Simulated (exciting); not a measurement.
# The B K absorption edge of RbBe₂BO₃F₂, electron and core hole interacting

RbBe₂BO₃F₂, trigonal, space group R32 (No. 155), with a = 4.439 Å and c = 19.820 Å. The absorbing B atom has three O at 1.37 Å as nearest neighbours. The all-electron program exciting solved the Bethe–Salpeter equation for the B K edge on LDA bands, with 43 empty bands on 3 × 3 × 3 k-points and a Lorentzian half width of 0.45 eV. One curve leaves out the interaction between the excited electron and the core hole.

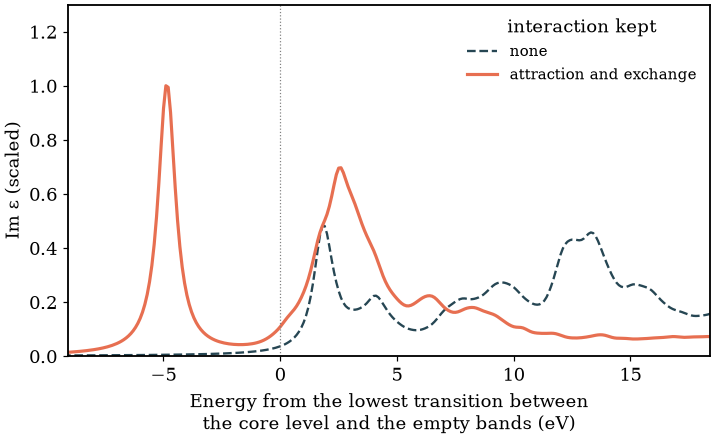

In the range drawn the curve without any interaction is highest at 1.9 and 13.3 eV, the one with the full interaction at −4.9 eV. Of the absorption drawn, the part below 3 eV rises from 17 to 54 %: the attraction between the electron and the hole moves weight down. The maximum at −4.9 eV lies under the onset: there the electron is bound to the core hole. On 27 k-points such energies aren't converged. Small wiggles at higher energy come partly from the coarse mesh.

Unless a measurement is named, the values are calculated.

Wall times in the study that this comes from, which may hold more runs than are used here (exciting, LDA, LAPW, RbBe2BO3F2, 9 atoms, k-mesh 3×3×3), on shared hosts:

| run | empty bands | hardware | runs | wall time |
| --- | --- | --- | --- | --- |
| SCF | – | 4 MPI ranks of Arm Neoverse V1 | 2 | 5 to 5.1 min each |
| core-level BSE | 43 | 4 MPI ranks of Arm Neoverse V1 | 1 | 45 min |
| independent-particle core spectrum, from stored matrix elements | 43 | 4 threads of Arm Neoverse V1 | 1 | 3 s |

Each time is that of one step. Some steps read the files of earlier runs, which need not all be listed here.
